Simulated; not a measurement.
# C_N in AlN: formation energy and charge states

C on an N site (C_N) in AlN (P6₃mc), in a supercell of 72 atoms. The energies are r²SCAN results of an electronic-structure code. Formation energies are given with chemical potentials of the pure elements. For N that is the N-rich limit. Other conditions shift all charge states alike, by an amount that depends on the compounds of C too. The solid line is the lowest formation energy, dotted lines continue each charge state, and the slope is the charge.

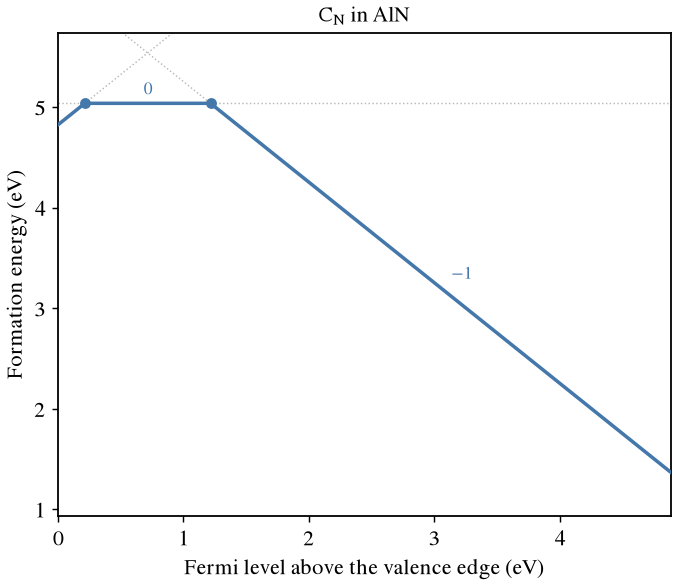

As the Fermi level rises through the gap, the lowest state goes +1 → 0 → −1. The transition levels are ε(+1/0) = 0.21 eV and ε(0/−1) = 1.22 eV above the valence edge.

Charge states from +1 to −1 were run. The corrections for finite cell size reach 0.26 eV. The gap is 4.88 eV in r²SCAN, as a rule still less than the measured one. The chemical potential of C is that of the pure element; where a compound with the host's elements holds it more firmly, the true limit is lower, which raises all these energies alike and leaves the levels alone.

Values given without a source come from calculations.

Measured cost of this study's runs, whether or not they are used above, all on 4 threads of Arm Neoverse V1, shared host:

| run | level | formula | atoms | charge | k-mesh | cutoff | runs | wall time |
| --- | --- | --- | --- | --- | --- | --- | --- | --- |
| relaxation of atoms | r2SCAN | Al36CN35 | 72 | -1 | 1×1×1 | 500 eV | 1 | 91 s |
| relaxation of atoms | r2SCAN, spin-polarised | Al36CN35 | 72 | 0 | 1×1×1 | 500 eV | 1 | 3.4 min |
| relaxation of atoms | r2SCAN | Al36CN35 | 72 | +1 | 1×1×1 | 500 eV | 1 | 2.2 min |
| relaxation of atoms | r2SCAN, spin-polarised | Al36CN35 | 72 | +1 | 1×1×1 | 500 eV | 1 | 3.8 min |
| relaxation of atoms and bands | r2SCAN | AlN | 8 | 0 | 3×3×1 | 500 eV | 1 | 11 s |
| SCF, from a saved state | r2SCAN | Al36CN35 | 72 | -1 | 2×2×2 | 500 eV | 1 | 76 s |
| SCF, from a saved state | r2SCAN, spin-polarised | Al36CN35 | 72 | 0 | 2×2×2 | 500 eV | 3 | 3.1 to 5.8 min each |
| SCF and fields at the nuclei, from a saved state | r2SCAN, spin-polarised | Al36CN35 | 72 | 0 | 2×2×2 | 500 eV | 1 | 3 min |
| SCF, from a saved state | r2SCAN | Al36CN35 | 72 | +1 | 2×2×2 | 500 eV | 1 | 79 s |
| SCF and fields at the nuclei, from a saved state | r2SCAN, spin-polarised | Al36CN35 | 72 | +1 | 2×2×2 | 500 eV | 1 | 3.3 min |
| SCF and bands | r2SCAN | AlN | 8 | 0 | 6×6×2 | 500 eV | 1 | 7.7 s |
| place-levels (post-processing) | r2SCAN | Al36CN35 | 72 | 0 | – | – | 1 | 0.55 s |

Each time is that of one step. Some steps read the files of earlier runs, which need not all be listed here.
